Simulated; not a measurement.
# CaHf: what a guessed cell relaxes into, part 3 of 3

Aim: relax a trial structure of CaHf and see where it ends.

DFT PBE, scalar-relativistic, plane waves, PAW.

## Step 4: Coarse relaxation, continued

The end of the coarse run is the new start.

input.yaml

```yaml
crystal:
  lattice:
    - [5.72379694, 4.028e-07, 0.0]
    - [-2.8618988188, 4.9569533548, 0.0]
    - [0.0, 0.0, 23.8]
  atoms:
    - { symbol: Ca, position: [0.0, 0.0, 0.2941176471] }
    - { symbol: Hf, position: [0.3333333333, 0.6666666667, 0.2941176471] }
  periodic: [true, true, false]
basis:
  ecutwfc: 420
kpoints:
  mp_grid: { grid: [6, 6, 1] }
hamiltonian:
  xc: pbe
scf:
  occupations: { method: gaussian, width: 0.1 }
  lower_state_search: "off"
output:
  forces: true
  stress: true
  eigenvalues: true
relax:
  adjacent_minimum: "off"
  f_tol: 0.04
  max_steps: 70
  cell: { stress_2d_tol: 0.16 }
```

On the command line:

```sh
$ dft run input.yaml --threads 1 --pin off --max-ram 2048MiB --backend cpu --events-out ev --progress --plain --runs-dir out
```

The program printed (excerpt; [...] marks lines left out):

```text
[...]
relax step   4: F+E_penalty+E_count = -17531.75067714 eV  Δ(F+E_penalty+E_count) = +2.711e-4 eV  max|allowed force component| = 3.701e-17 eV/Å  Δτ_max = 0.0000 Å  P = -0.004 N/m  Ω = 647.786 Å³  fix = [c, alpha, beta]  reactions: c +0.000 N/m  stress off target by 4.24e-3 N/m on what of [...]
SCF converged after 7 iterations
Free energy (F): -17531.750677 eV
[...]
E sigma→0 (E₀):  -17531.721905 eV
[...]
  F+E_penalty+E_count = -17531.75067714 eV   max|allowed force component| = 3.701e-17 eV/Å   (the final SCF, on the basis selected at the relaxed cell)
  cell:  # Å, volume = 647.7857 Å³
    - [5.606113311386031, 3.944984555224069e-7, 0.0]
    - [-2.8030569973387, 4.855036346905177, 0.0]
    - [0.0, 0.0, 23.8]
  atoms:
    - { symbol: Ca, position: [-3.0814879110195774e-33, -2.7755575615628907e-17, 0.2941176471] }
    - { symbol: Hf, position: [0.3333333333333333, 0.6666666666666665, 0.2941176471] }
```

Wall time 40 s (1 thread of Arm Neoverse V2, shared host); peak memory 0.63 GiB.

## Step 5: Full relaxation

The end of the coarse run is the new start.

input.yaml

```yaml
crystal:
  lattice:
    - [5.6061133114, 3.945e-07, 0.0]
    - [-2.8030569973, 4.8550363469, 0.0]
    - [0.0, 0.0, 23.8]
  atoms:
    - { symbol: Ca, position: [0.0, 0.0, 0.2941176471] }
    - { symbol: Hf, position: [0.3333333333, 0.6666666667, 0.2941176471] }
  periodic: [true, true, false]
basis:
  ecutwfc: 420
kpoints:
  mp_grid: { grid: [12, 12, 1] }
hamiltonian:
  xc: pbe
scf:
  occupations: { method: gaussian, width: 0.1 }
output:
  forces: true
  stress: true
  eigenvalues: true
  write_density: true
  write_potential: true
  elf: true
  volumetric_format: npy
relax:
  adjacent_minimum: "off"
  f_tol: 0.01
  max_steps: 80
  cell: { stress_2d_tol: 0.02 }
```

On the command line:

```sh
$ dft run input.yaml --threads 1 --pin off --max-ram 2048MiB --backend cpu --events-out ev --progress --plain --runs-dir out
```

The program printed (excerpt; [...] marks lines left out):

```text
Warning: RAYON_NUM_THREADS=1 ignored (pool sized by the plan → 1); use --threads N
[...]
Pseudopotentials: kind: paw
Pseudopotential: Ca, paw, valence charge 10, recommended cutoff 420 eV (normal), Ca.paw
Pseudopotential: Hf, paw, valence charge 26, recommended cutoff 420 eV (normal), Hf.paw
Functional definition: PBE
[...]
Crystal: 2 atoms, lattice volume = 647.786 Å³
[...]
--- Relaxed structure (1 steps of the walk, 1 accepted, 1 SCFs on fresh bases) ---
  F+E_penalty+E_count = -17531.75687419 eV   max|allowed force component| = 2.776e-17 eV/Å   (the final SCF, on the basis selected at the relaxed cell)
  cell:  # Å, volume = 647.7857 Å³
    - [5.606113311390473, 3.9447285212929247e-7, 0.0]
    - [-2.8030569973187474, 4.855036346921825, 0.0]
    - [0.0, 0.0, 23.8]
  atoms:
    - { symbol: Ca, position: [0.0, -2.775557561562892e-17, 0.29411764710000005] }
    - { symbol: Hf, position: [0.3333333333333333, 0.6666666666666667, 0.29411764710000005] }
```

Wall time 60 s (1 thread of Arm Neoverse V2, shared host); peak memory 0.74 GiB.

Relaxation path:

```
step  energy from step 1 (eV/cell)  largest force component (eV/Å)  area (Å²)
   1                        0.0000                          0.0000     27.218
   2                        0.0000                          0.0000     27.218
```

Step 1 is the start. The plane-wave basis is chosen anew at step 2, where the geometry repeats and the energy can jump.

```
                                                before           after
                                 a (Å)           5.606           5.606
                                 b (Å)           5.606           5.606
                                 γ (°)           120.0           120.0
                        area (Å²/atom)           13.61           13.61
thickness between outermost nuclei (Å)            0.00            0.00
                 shortest distance (Å)           3.237           3.237
                           layer group  p-6m2 (No. 78)  p-6m2 (No. 78)
```

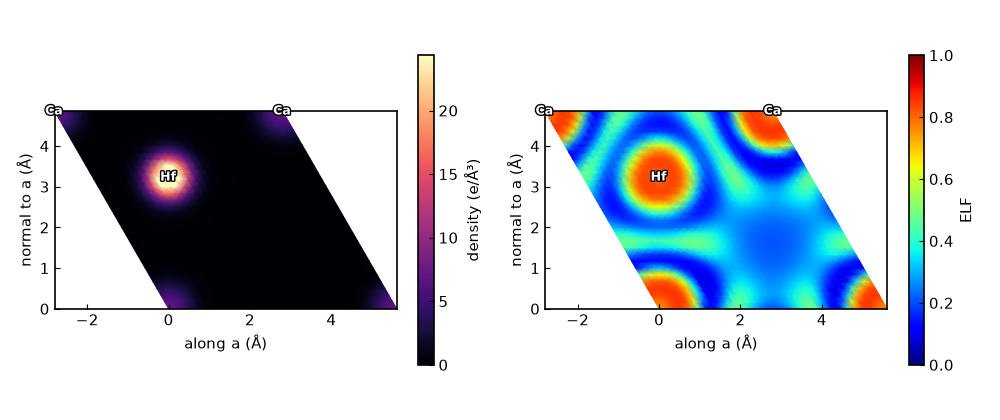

Density (left) and ELF (right) in a lattice plane of the grid's cell (edges 5.61 and 5.61 Å, at 0.294 of the third edge), which holds Ca and Hf. Only atoms in the plane are labelled; the density scale stops at 24.35 e/Å³. Both are smooth fields of the valence electrons: close to the nuclei they are not physical.

Maxima of ELF outside the ion cores: 0.61 outside the outer layer, 2.0 Å from Hf.

## Step 6: Changing settings: n_extra_bands 2

Changes to input.yaml since step 5:

```diff
@@ -17,14 +17,6 @@
   occupations: { method: gaussian, width: 0.1 }
+  n_extra_bands: 2
 output:
   forces: true
+  eigenvalues: true
   stress: true
-  eigenvalues: true
-  write_density: true
-  write_potential: true
-  elf: true
-  volumetric_format: npy
-relax:
-  adjacent_minimum: "off"
-  f_tol: 0.01
-  max_steps: 80
-  cell: { stress_2d_tol: 0.02 }
```

On the command line:

```sh
$ dft run input.yaml --threads 1 --pin off --max-ram 2048MiB --backend cpu --events-out ev --progress --plain --runs-dir out
```

The program printed (excerpt; [...] marks lines left out):

```text
Warning: RAYON_NUM_THREADS=1 ignored (pool sized by the plan → 1); use --threads N
scf.n_extra_bands = 2 over 18 filled bands (N_el = 36.0): the run solves 20 bands
[...]
Pseudopotentials: kind: paw
Pseudopotential: Ca, paw, valence charge 10, recommended cutoff 420 eV (normal), Ca.paw
Pseudopotential: Hf, paw, valence charge 26, recommended cutoff 420 eV (normal), Hf.paw
Functional definition: PBE
[...]
Crystal: 2 atoms, lattice volume = 647.786 Å³
[...]
Entropy (-TS):   -0.052108 eV (-26.054 meV/atom)
Fermi energy:    -3.156446 eV
[...]
--- Forces (eV/Å), atoms counted from 1 ---
  atom   1  Ca     0.00000000     0.00000000     0.00000000
  atom   2  Hf     0.00000000     0.00000000     0.00000000
[...]
--- 2D stress c σ (N/m, compression-positive) ---
        0.016058      -0.000000       0.000000
       -0.000000       0.016058       0.000000
        0.000000       0.000000       0.000000
  P = ½ c Tr σ = 0.0161 N/m
--- Band table (eV; the first three rows and the last of 19) ---
[... band rows left out ...]
[...]
```

It took 24 s on 1 thread of Arm Neoverse V2, shared host; peak memory 0.69 GiB.

```
    run     ending  energy change  gap (eV)  force (eV/Å)  cycles  time
 step 5  converged              0      0.00          0.00       -  60 s
variant  converged   0.0 meV/atom      0.00          0.00      10  24 s
```

The changed band count doesn't alter the result here (within 0.5 meV/atom).

## Step 7: Results

What follows sums up all 3 parts. Changes of volume or cell count from the first structure of part 1.

| quantity | value |
| --- | --- |
| symmetry at the end (tolerance 0.05 Å) | layer group p-6m2 (No. 78) |
| relaxed cell | a = 5.606 Å, b = 5.606 Å, γ = 120.0° |
| area | 13.61 Å²/atom |
| thickness between outermost nuclei | 0.00 Å |
| energy over the elements | +3.25 eV/atom |
| gap on the mesh | none (metal) |

The layer group p-6m2 (No. 78) is kept, and the area per atom shrinks by 9.9 % from the first guess. With a positive formation energy it can't be a ground state. No finished test with a distortion of lower symmetry is shown, so the end may be a saddle point. The runs treat Hf without spin-orbit coupling.
